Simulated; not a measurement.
# O vacancy in Sc₂Si₂O₇: how the atoms around it move

An O vacancy in Sc₂Si₂O₇, a crystal with space group C2/m: charge state +2, in a supercell of 87 atoms. The atoms were relaxed with PBEsol.

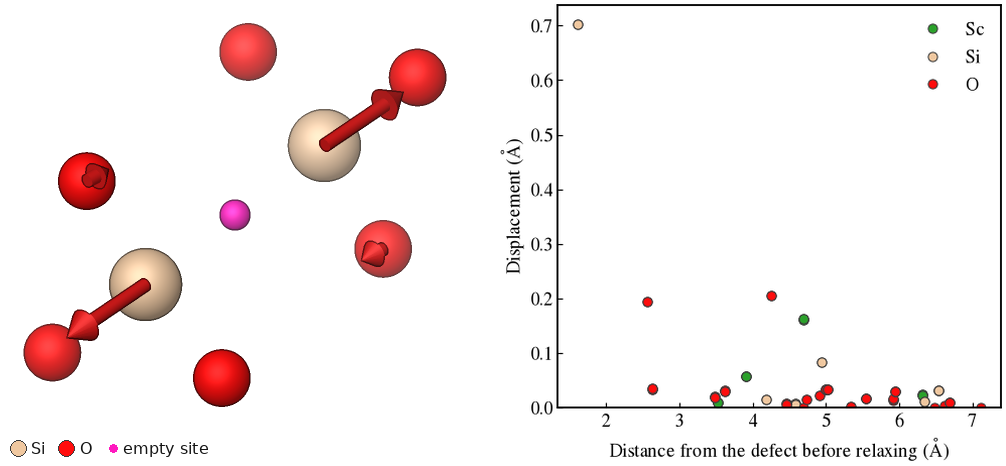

Left: the surroundings of the defect before relaxing, with arrows 2 times as long as the displacements. Right: how far each atom moves.

The nearest neighbours of the empty site are two Si. Their distance from it grows from 1.62 to 2.32 Å on average. Two O from farther out come as near as that, 2.39 Å away. The largest displacement is 0.70 Å; beyond 4.7 Å, half the shortest distance between a defect and its periodic image, no atom moves by more than 0.09 Å.

The run (relaxation of atoms, PBEsol, Sc16Si16O55, 87 atoms, charge +2, k-mesh 1×1×1, cutoff 420 eV) took 2.6 min on 4 threads of Arm Neoverse V2, shared host.
